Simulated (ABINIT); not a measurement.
# Ba: how the functional changes the phonons

Barium (Ba, space group Im3̄m, No. 229). Each set was computed in ABINIT at the lattice constants that its functional gives at zero pressure. All runs share their settings: phonons by linear response on a 4 × 4 × 4 mesh of wavevectors (a plane-wave cutoff of 585 eV and 8 × 8 × 8 k-points).

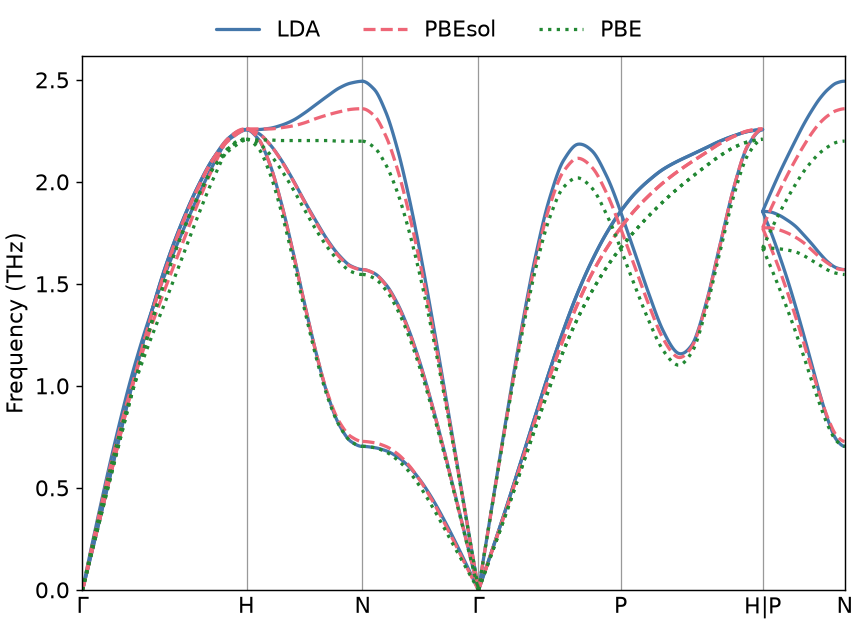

```
functional  lattice constants  highest frequency on the path
       LDA        a = 4.769 Å                       2.49 THz
    PBEsol        a = 4.891 Å                       2.36 THz
       PBE        a = 5.028 Å                       2.21 THz
```

LDA has the smallest cell and the highest top frequency, PBE the largest cell and the lowest: 17.2 % more volume goes with a top frequency 11.4 % lower. At H the lowest branch lies at 2.26 THz (LDA), 2.26 THz (PBEsol) and 2.21 THz (PBE).

Measured cost of this study's runs, whether or not they are used above (ABINIT, Ba, 1 atom, k-mesh 8×8×8, cutoff 21.5 Ha), on shared hosts:

| run | level | q-mesh | hardware | wall time |
| --- | --- | --- | --- | --- |
| single point | LDA | – | 4 MPI ranks of Intel Xeon Platinum 8559C (Emerald Rapids) | 5.9 s |
| phonons by linear response | LDA | 4×4×4 | 4 MPI ranks of Intel Xeon Platinum 8559C (Emerald Rapids) | 11 min |
| phonon dispersion | LDA | 4×4×4 | 1 thread of Intel Xeon Platinum 8559C (Emerald Rapids) | 0.88 s |
| single point | PBEsol | – | 4 MPI ranks of AMD EPYC 9R14 (Zen 4) | 6.2 s |
| phonons by linear response | PBEsol | 4×4×4 | 4 MPI ranks of AMD EPYC 9R14 (Zen 4) | 8.3 min |
| phonon dispersion | PBEsol | 4×4×4 | 1 thread of AMD EPYC 9R14 (Zen 4) | 0.76 s |
| single point | PBE | – | 4 MPI ranks of Arm Neoverse V2 | 6 s |
| phonons by linear response | PBE | 4×4×4 | 4 MPI ranks of Arm Neoverse V2 | 9.2 min |
| phonon dispersion | PBE | 4×4×4 | 1 thread of Arm Neoverse V2 | 0.49 s |

Each time is that of one step. Some steps read the files of earlier runs, which need not all be listed here.
